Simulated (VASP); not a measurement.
# MnAs: structure and properties in VASP, part 2 of 3

How well does PBE + D3(BJ) + U reproduce what experiment finds for MnAs? The cell is relaxed first, and properties follow on it. The start is a cell from a database of measured crystal structures.

VASP 6.6.1, plane waves and PAW; the level of theory is named at each step.

Still holding for the runs below: A U on the itinerant d states of such a compound is hard to justify; it moves the bands at the Fermi level and favours large moments.

So far. Step 6 (Magnetic order: antiferromagnetic, q = (1/2, 1/2, 0)): The energy lies +81.9 meV an atom from the first pattern. The run ends antiferromagnetic with a largest moment of 3.87 μB, and the mesh shows no gap. Step 7 (The orders side by side): The session goes on in the lowest magnetic state found: ferromagnetic. The next one lies 46.0 meV an atom higher.

The database entry behind the starting cell differs from later determinations by our own check (0.1 to 0.3 % short, probably kX units), so it need not match the best structure at ambient conditions.

### Step 8. Full relaxation (PBE + D3(BJ) + U)

This step: PBE with D3(BJ), DFT+U (Mn d 3 eV), spin-polarised from a ferromagnetic start; plane waves and PAW (Mn_pv, As) (VASP 6.6.1).

System of this step: MnAs. The structure is hexagonal, space group P6_3/mmc (No. 194). The conventional cell has a = 3.710 Å, b = 3.710 Å, c = 5.691 Å, α = 90.00°, β = 90.00°, γ = 120.00°. Mn has 6 As at 2.57 Å and 2 Mn at 2.85 Å nearest. As has 6 Mn at 2.57 Å nearest. Farther neighbours are not listed.

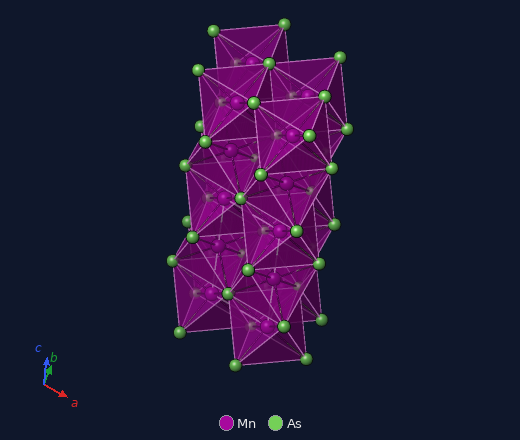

The cell of this step (manganese purple, arsenic green). 1×1×2 cells are drawn. Some periodic images of atoms are drawn too.

Properties are meant for the cell that this level of theory prefers, so cell and atoms are relaxed first (ISIF = 3) until forces and stress are small; EDIFFG sets the threshold.

INCAR reads:

```
SYSTEM = MnAs
PREC = Accurate
ENCUT = 400
EDIFF = 1E-06
NELM = 100
ISMEAR = 0
SIGMA = 0.05
LREAL = .FALSE.
ALGO = Normal
GGA = PE
IVDW = 12
NBANDS = 31
ISPIN = 2
MAGMOM = 3.98 3.98 -0.18 -0.18
LDAU = .TRUE.
LDAUTYPE = 2
LDAUL = 2 -1
LDAUU = 3 0
LDAUJ = 0 0
LDAUPRINT = 1
LASPH = .TRUE.
LMAXMIX = 4
LORBIT = 11
LWAVE = .FALSE.
LCHARG = .FALSE.
KPAR = 8
IBRION = 2
NSW = 60
ISIF = 3
EDIFFG = -0.01
```

POSCAR reads:

```
MnAs
1.0
    3.7100000000      0.0000000000      0.0000000000
   -1.8550000000      3.2129542480      0.0000000000
    0.0000000000      0.0000000000      5.6910000000
Mn As
2 2
Direct
    0.0000000000      0.0000000000      0.0000000000
    0.0000000000      0.0000000000      0.5000000000
    0.3333333333      0.6666666667      0.2500000000
    0.6666666667      0.3333333333      0.7500000000
```

KPOINTS reads:

```
Automatic mesh
0
Gamma
6 6 4
0 0 0
```

The projector-augmented-wave data sets are Mn_pv and As (PBE family, release 64).

On the command line:

```sh
$ mpirun -np 8 vasp_std
```

Wall time 51 s (8 MPI ranks of AMD EPYC 7R43, shared host); peak memory 1.7 GiB.

The magnetic order is the lowest of the few collinear ones that converged above; longer or canted patterns were not tried. The run keeps the 24 symmetry operations of its start, so it cannot find a distortion of lower symmetry.

The steps of the relaxation:

```csv
step,energy less that of the first step (eV),largest force (eV/Å),pressure (GPa),volume (Å³)
1,0.0000,0.0000,5.01,67.84
2,-0.0897,0.0000,-0.13,73.18
3,-0.0897,0.0000,-0.14,73.18
4,-0.0962,0.0000,-0.14,73.31
5,-0.0987,0.0000,-0.25,73.48
6,-0.0989,0.0000,-0.29,73.45
7,-0.0990,0.0000,0.14,73.02
8,-0.0991,0.0000,-0.06,73.18
```

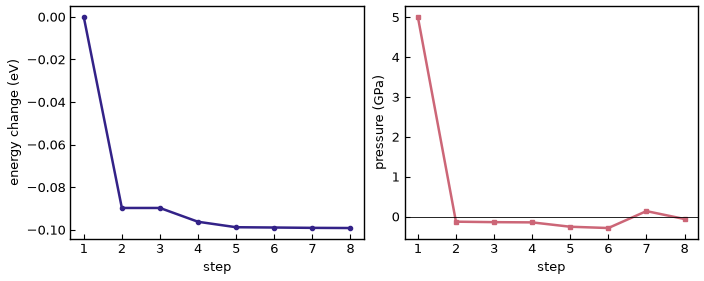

Energy and pressure along the relaxation.

```csv
"conventional cell, symmetrised",before,after,change
a (Å),3.710,3.762,+1.4 %
b (Å),3.710,3.762,+1.4 %
c (Å),5.691,5.972,+4.9 %
volume (Å³/atom),16.96,18.30,+7.9 %
```

The relaxed structure:

```xyz
4
Lattice="3.7617 0.0000 0.0000 -1.8808 3.2577 0.0000 0.0000 0.0000 5.9718" Properties=species:S:1:pos:R:3 pbc="T T T"
Mn    0.0000    0.0000    0.0000
Mn    0.0000    0.0000    2.9859
As    0.0000    2.1718    1.4929
As    1.8808    1.0859    4.4788
```

Numbers from this step:

- electrons: 36
- bands: 31
- irreducible k-points: 21
- symmetry operations: 24
- free energy (TOTEN): -26.24 eV
- energy at zero smearing: -26.23 eV
- Fermi energy: 6.266 eV
- pressure: -0.06040 GPa
- moment of the cell, from the last line of the log: 7.992 μB
- SCF cycles over all ionic steps: 64

Spin moment in the PAW sphere by atom:

```csv
atom,spin moment in the PAW sphere (μB)
Mn1,4.13
Mn2,4.13
As3,-0.20
As4,-0.20
```

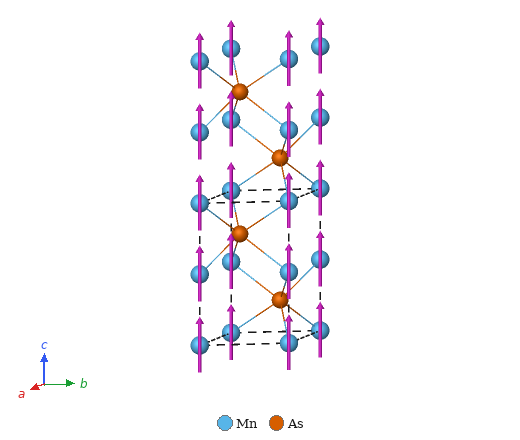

Spin moment in the PAW sphere as arrows, the longest 4.13 μB. Up and down stand for the sign. Arrows give size and sign along the axis of quantisation, drawn up and down the page. Bonds to atoms that aren't drawn are left out. 1×1×2 cells are drawn. Some periodic images of atoms are drawn too.

It ends with forces that vanish by symmetry and a pressure of -0.06 GPa.

### Step 9. Second relaxation

A relaxation keeps the plane waves of the cell it began with, so it is repeated from the new cell, on a basis made for it.

INCAR is that of step 8.

POSCAR reads:

```
MnAs
1.0
    3.7616646200      0.0000000000      0.0000000000
   -1.8808323100      3.2576971214      0.0000000000
    0.0000000000      0.0000000000      5.9717972768
Mn As
2 2
Direct
    0.0000000000      0.0000000000      0.0000000000
    0.0000000000      0.0000000000      0.5000000000
    0.3333333333      0.6666666667      0.2500000000
    0.6666666667      0.3333333333      0.7500000000
```

KPOINTS is that of step 8.

On the command line:

```sh
$ mpirun -np 8 vasp_std
```

Wall time 15 s (8 MPI ranks); peak memory 1.7 GiB.

Little changed from the start: no atom moved by 0.005 Å and no cell edge by 0.1 %.

This step gave:

- free energy (TOTEN): -26.25 eV
- energy at zero smearing: -26.25 eV
- pressure: -0.005983 GPa
- moment of the cell, from the last line of the log: 7.993 μB
- SCF cycles over all ionic steps: 16

It ends with forces that vanish by symmetry and a pressure of -0.01 GPa. The volume moved by under 0.01 %: the run met its threshold at the first step.

### Step 10. Single point with fields (PBE + D3(BJ) + U)

A single point on the relaxed cell gives a clean self-consistent state, with density, ELF and potential written out.

INCAR, as its differences from that of step 9:

```diff
@@ -24,7 +24,5 @@
 LWAVE = .FALSE.
-LCHARG = .FALSE.
-KPAR = 8
-IBRION = 2
-NSW = 60
-ISIF = 3
-EDIFFG = -0.01
+LCHARG = .TRUE.
+ISIF = 2
+LELF = .TRUE.
+LVHAR = .TRUE.
```

POSCAR is that of step 9.

KPOINTS is that of step 9.

On the command line:

```sh
$ mpirun -np 8 vasp_std
```

Run time: 15 s. Hardware: 8 MPI ranks; peak memory 0.85 GiB.

With spin, VASP writes an ELF for each channel.

This step gave:

```
SCF cycles : 16
bands      : 32
pressure   : -0.007142 GPa
```

Valence electrons inside each PAW sphere by angular momentum. Sphere charges, by row:

```csv
atom,s (e),p (e),d (e),tot (e)
Mn1,0.277,6.23,4.925,11.43
Mn2,0.277,6.23,4.925,11.43
As3,1.242,1.534,0.032,2.807
As4,1.242,1.534,0.032,2.807
```

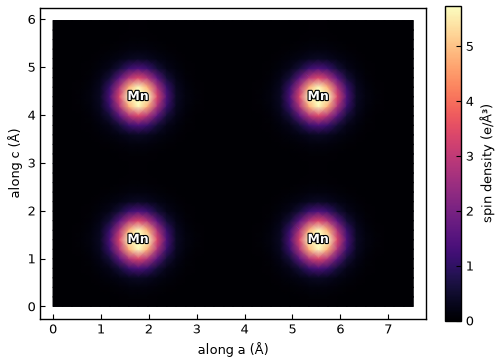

Spin density in the ac plane at fractional y = 0.000, with atoms of Mn within 0.2 Å of it. The map starts off the cell's origin, so that atoms lie inside it.

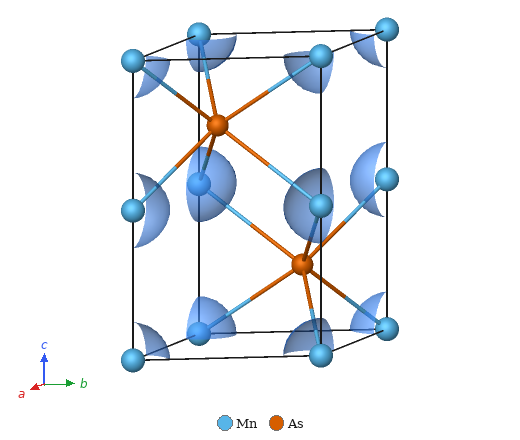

Surface of spin density = 0.57 e/Å³, which holds about 70 % of the integral of its size. Bonds to atoms that aren't drawn are left out.

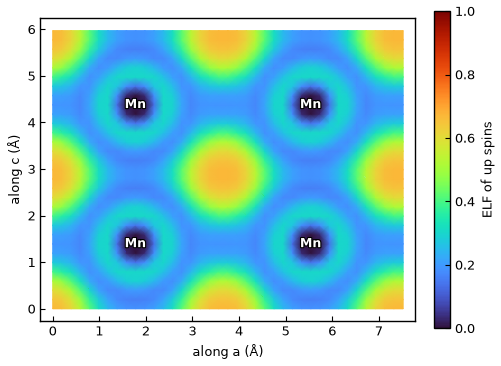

ELF of up spins in the ac plane at fractional y = 0.000, with atoms of Mn within 0.2 Å of it. It is the smooth field of the valence electrons, not physical close to the nuclei. The map starts off the cell's origin, so that atoms lie inside it.

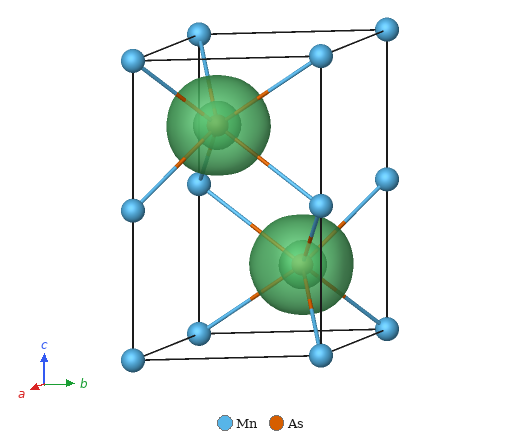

Surface of ELF of up spins = 0.75. Bonds to atoms that aren't drawn are left out.

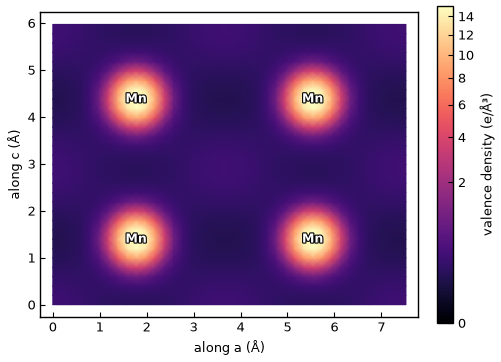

Valence density in the ac plane at fractional y = 0.000, with atoms of Mn within 0.2 Å of it. It is the smooth field of the valence electrons, not physical close to the nuclei. The map starts off the cell's origin, so that atoms lie inside it. The colour scale is stretched toward low values.

In this run the pressure is -0.01 GPa, small enough to go on.

### Step 11. Bands along the symmetry lines (PBE + D3(BJ) + U)

The mesh alone shows little of the dispersion and can miss band extrema, so KPOINTS_OPT adds a path through the symmetry points after the self-consistent cycle.

INCAR, as its differences from that of step 10:

```diff
@@ -11,5 +11,5 @@
 IVDW = 12
-NBANDS = 31
+NBANDS = 39
 ISPIN = 2
-MAGMOM = 3.98 3.98 -0.18 -0.18
+MAGMOM = 4.131 4.131 -0.197 -0.197
 LDAU = .TRUE.
@@ -24,5 +24,3 @@
 LWAVE = .FALSE.
-LCHARG = .TRUE.
-ISIF = 2
-LELF = .TRUE.
-LVHAR = .TRUE.
+LCHARG = .FALSE.
+KPAR = 8
```

POSCAR is that of step 10.

KPOINTS is that of step 10.

KPOINTS_OPT reads:

```
Line mode
16
Line-mode
Reciprocal
  0.00000000   0.00000000   0.00000000 GAMMA
  0.50000000   0.00000000   0.00000000 M

  0.50000000   0.00000000   0.00000000 M
  0.33333333   0.33333333   0.00000000 K

  0.33333333   0.33333333   0.00000000 K
  0.00000000   0.00000000   0.00000000 GAMMA

  0.00000000   0.00000000   0.00000000 GAMMA
  0.00000000   0.00000000   0.50000000 A

  0.00000000   0.00000000   0.50000000 A
  0.50000000   0.00000000   0.50000000 L

  0.50000000   0.00000000   0.50000000 L
  0.33333333   0.33333333   0.50000000 H

  0.33333333   0.33333333   0.50000000 H
  0.00000000   0.00000000   0.50000000 A

  0.50000000   0.00000000   0.50000000 L
  0.50000000   0.00000000   0.00000000 M

  0.33333333   0.33333333   0.00000000 K
  0.33333333   0.33333333   0.50000000 H
```

On the command line:

```sh
$ mpirun -np 8 vasp_std
```

Wall time 62 s (8 MPI ranks); peak memory 2.2 GiB; 8.1 min of CPU time.

Spin-orbit coupling is off here; it would split degenerate levels.

Numbers from this step:

| Property | Result |
| --- | --- |
| bands | 39 |
| pressure | -0.006201 GPa |

Spin up. Electronic bands along the path, in eV, zero at the Fermi level; # counts the bands kept:

```csv
point,#11,#12,#13,#14,#15,#16,#17,#18
Γ,-2.77,0.58,0.58,1.12,2.03,2.03,3.60,3.95
M,-3.75,-3.24,-2.31,-1.87,-0.18,2.19,4.11,4.19
K,-3.78,-2.93,-1.25,-1.25,-1.00,-1.00,1.91,8.10
Γ,-2.77,0.58,0.58,1.12,2.03,2.03,3.60,3.95
A,-2.12,-2.12,1.46,1.46,1.46,1.46,4.79,4.79
L,-3.67,-3.67,-0.12,-0.12,0.32,0.32,3.34,3.34
H,-3.39,-3.39,-2.85,-2.85,1.77,1.77,4.79,4.79
A,-2.12,-2.12,1.46,1.46,1.46,1.46,4.79,4.79
jump to L,-3.67,-3.67,-0.12,-0.12,0.32,0.32,3.34,3.34
M,-3.75,-3.24,-2.31,-1.87,-0.18,2.19,4.11,4.19
jump to K,-3.78,-2.93,-1.25,-1.25,-1.00,-1.00,1.91,8.10
H,-3.39,-3.39,-2.85,-2.85,1.77,1.77,4.79,4.79
```

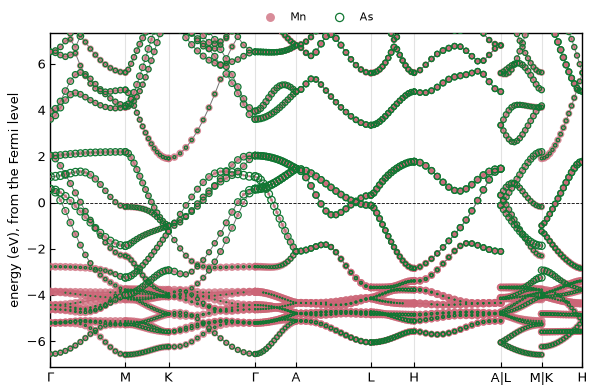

Electronic bands along the path; dots are coloured as in the legend, and their area grows with the weight.

Spin down. Electronic bands along the path, in eV, zero at the Fermi level; # counts the bands kept:

```csv
point,#3,#4,#5,#6,#7,#8,#9,#10
Γ,-2.11,0.17,0.42,0.42,0.86,1.09,1.09,1.11
M,-3.20,-2.73,-2.09,-1.89,-0.18,1.59,1.66,2.13
K,-3.88,-2.83,-2.74,-2.74,1.39,1.88,1.88,1.88
Γ,-2.11,0.17,0.42,0.42,0.86,1.09,1.09,1.11
A,-1.35,-1.35,-1.35,-1.35,1.64,1.64,1.64,1.64
L,-2.07,-2.07,-1.98,-1.98,0.91,0.91,2.21,2.21
H,-4.30,-4.30,-1.81,-1.81,1.53,1.53,1.87,1.87
A,-1.35,-1.35,-1.35,-1.35,1.64,1.64,1.64,1.64
jump to L,-2.07,-2.07,-1.98,-1.98,0.91,0.91,2.21,2.21
M,-3.20,-2.73,-2.09,-1.89,-0.18,1.59,1.66,2.13
jump to K,-3.88,-2.83,-2.74,-2.74,1.39,1.88,1.88,1.88
H,-4.30,-4.30,-1.81,-1.81,1.53,1.53,1.87,1.87
```

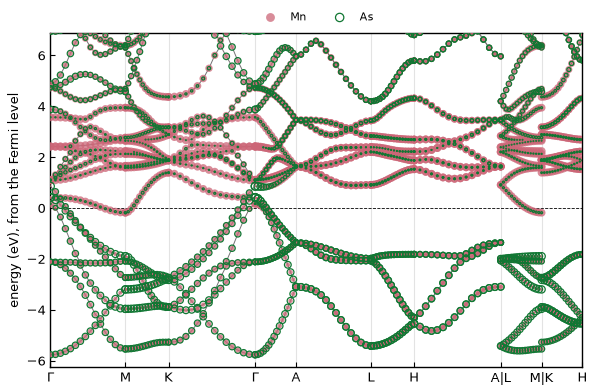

Electronic bands along the path; dots are coloured as in the legend, and their area grows with the weight.

There is no gap at this level.

### Step 12. Total and projected DOS (PBE + D3(BJ) + U)

Here the states are counted by energy and projected on the atoms. The mesh is finer than in the run before.

INCAR, as its differences from that of step 11:

```diff
@@ -5,3 +5,3 @@
 NELM = 100
-ISMEAR = 0
+ISMEAR = -5
 SIGMA = 0.05
@@ -26 +26,2 @@
 KPAR = 8
+NEDOS = 2001
```

POSCAR is that of step 11.

KPOINTS reads:

```
Automatic mesh
0
Gamma
9 9 5
0 0 0
```

On the command line:

```sh
$ mpirun -np 8 vasp_std
```

Run time: 24 s. Hardware: 8 MPI ranks; peak memory 2 GiB.

With tetrahedra the forces and stress of a metal are not exact derivatives of the energy.

This step gave:

* SCF cycles: 14
* irreducible k-points: 36
* free energy (TOTEN): -26.28 eV
* Fermi energy: 6.353 eV
* pressure: -0.08797 GPa
* moment of the cell, from the last line of the log: 7.976 μB
* DOS at the Fermi level: 0.9765 states/eV/cell

The density of states has structure finer than the step of the table below, so its rows give means over 1 eV, whole bins alone (the curve runs from -12.0 to 4.75 eV). Peaks (eV: height): total down 1.7: 5.12, 2.0: 5.62, 2.4: 4.51, 2.6: 6.83; total up -5.2: 6.98, -5.0: 6.74, -4.7: 6.23, -4.2: 8.04; Mn d up -5.2: 5.18, -5.0: 5.09, -4.2: 7.21, -2.9: 1.31; Mn d down 1.7: 3.94, 2.1: 4.61, 2.4: 3.60, 2.6: 5.71; As p up -5.7: 0.376, -5.0: 0.392, 0.4: 0.483, 1.0: 0.552.

States under -12.0 eV and over 4.7 eV are left out. Table of density of states by energy, zero at the Fermi level; means over each step; 7 of 12 lines; values in states/eV/cell:

```csv
energy (eV),total down,total up,Mn d up,Mn d down,As p up,As p down,Mn p up
-11,1.52,1.58,0.0706,0.0277,0.00365,0.00339,0.0286
-10,2.3e-4,0.0181,0.00135,0,0,0,2.5e-4
-9,0,0,0,0,0,0,0
-8,0,0,0,0,0,0,0
-7,0,0.0214,0.00660,0,0.00306,0,1.2e-4
-6,0.0671,1.62,0.668,0.00239,0.215,0.0164,0.0233
-5,1.13,4.52,3.39,0.0475,0.255,0.288,0.0386
-4,0.816,4.24,3.57,0.0520,0.117,0.224,0.0278
-3,1.33,1.30,0.651,0.140,0.171,0.398,0.0448
-2,2.18,0.911,0.302,0.487,0.179,0.683,0.0456
-1,0.429,0.946,0.225,0.108,0.245,0.133,0.0579
0,0.309,1.05,0.219,0.175,0.315,0.0197,0.0561
1,1.68,1.15,0.224,1.19,0.423,0.0268,0.0424
2,4.03,0.224,0.0431,3.17,0.0895,0.0871,0.00432
3,2.91,0.239,0.0101,2.20,0.0199,0.169,0.0140
4,1.20,0.644,0.0325,0.705,0.0552,0.165,0.0471
```

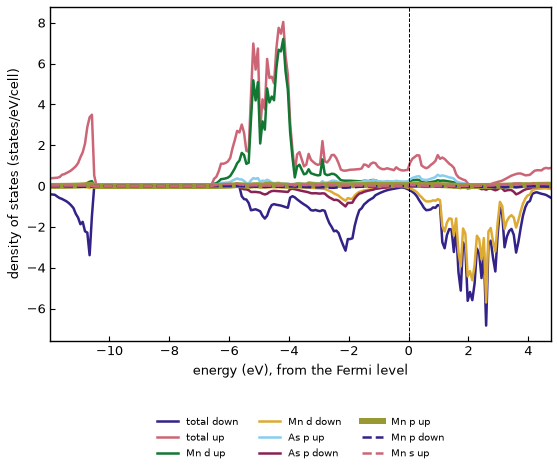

Density of states, plotted against energy. Down spins are drawn negative.

The finer mesh and the other smearing move the Fermi level by +0.09 eV from the 6×6×4 run, one measure of the sampling error in the zero of the bands above. Of the states within 0.3 eV of the Fermi level, the largest shares in the PAW spheres are Mn d 27 % and As p 26 %. The rest lies in smaller channels or between the spheres.

### Step 13. Independent-particle dielectric function (PBE + D3(BJ) + U)

LOPTICS sums transitions from filled to empty bands. NBANDS is raised for it.

INCAR, as its differences from that of step 12:

```diff
@@ -5,3 +5,3 @@
 NELM = 100
-ISMEAR = -5
+ISMEAR = 0
 SIGMA = 0.05
@@ -11,3 +11,3 @@
 IVDW = 12
-NBANDS = 39
+NBANDS = 50
 ISPIN = 2
@@ -26,2 +26,4 @@
 KPAR = 8
-NEDOS = 2001
+LOPTICS = .TRUE.
+NEDOS = 1500
+CSHIFT = 0.1
```

POSCAR is that of step 12.

KPOINTS is that of step 12.

On the command line:

```sh
$ mpirun -np 8 vasp_std
```

Run time: 34 s. Hardware: 8 MPI ranks; peak memory 3.5 GiB; 4.3 min of CPU time.

(Continued in part 3 of 3.)

[Lines on the potential files, build, host, timing and source positions are cut from VASP's logs without a mark.]

[Logs are printed without paths, hosts, clocks, repeated set-up lines and the standing remarks that a program may print on its own settings, such as how far it seeks lower states.]

[Hosts, paths, dates, database ids (printed as entryN), source tags and the programs' standing remarks are cut or masked in the printed files.]

[A measured line is paired with the nearest computed mode of its activity, which favours agreement.]

[In band tables of VASP the shares of atoms and orbitals are scaled to a sum of 1 inside the atoms' spheres.]
